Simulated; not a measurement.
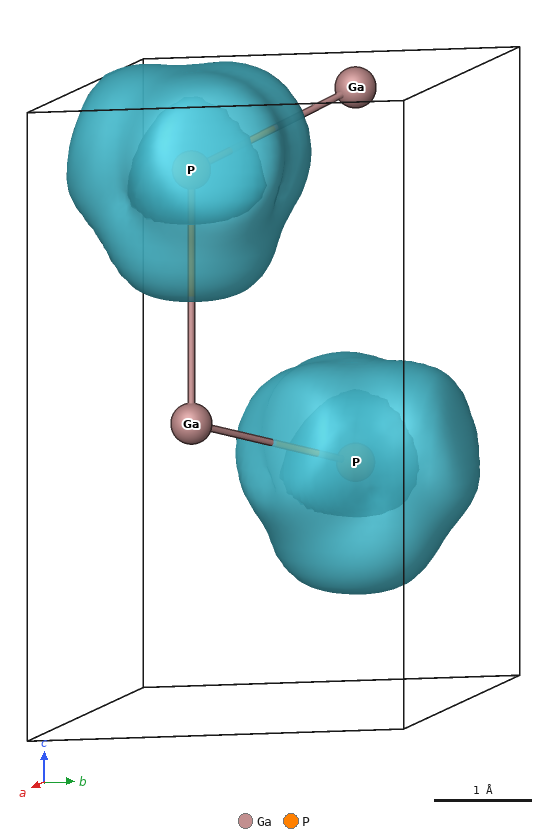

Figure 1: GaP. Isosurface of the electron localisation function at 0.7 (cyan), seen slightly off an axis. Only the valence region is drawn (cores and ρ < 0.01 e/Å³ removed). Sticks mark near contacts.

Space group P6₃mc; a structure from a database of computed crystals, not necessarily the ambient phase; changed on purpose from its base cell (shift of Ga1 along [0 0 1], its symmetry partners moved alike: -0.188 A in the relaxed cell; volume per atom at fixed shape 22.9150); not relaxed (largest force 1.0 eV/Å); computed pressure about −7 GPa in this cell; PAW files of the earlier set (soft_1).

The calculation used DFT PBEsol, scalar-relativistic, plane waves, PAW.

Core electrons are frozen (PAW), and the valence fields are smoothed inside the atomic spheres.

> Identify the bonds, lone pairs and shells in this picture.

The surface consists of two regions on P in which the atom's valence shell and bonds are merged, counted in one cell of 4 atoms. Regions shared between cells count once. Along the contacts the grid gives the following. Ga–P (2.40 Å): the ELF peaks at about 0.90 in the valence shell of P, 0.9 Å from its nucleus, and is about 0.75 at the midpoint. Ga–P (2.66 Å): the ELF peaks at about 0.90 in the valence shell of P, 1.0 Å from its nucleus, and is about 0.75 at the midpoint.

Cost: the PBEsol single point behind this (4 atoms in its input) took 17 s of wall time on one thread of Arm Neoverse N1, with a peak memory of 0.33 GiB. Command: `dft run input.yaml --threads 1 --pin off --max-ram 2048MiB --backend cpu --events-out ev --progress --plain --runs-dir out`. The host was shared, and the program was a development build.
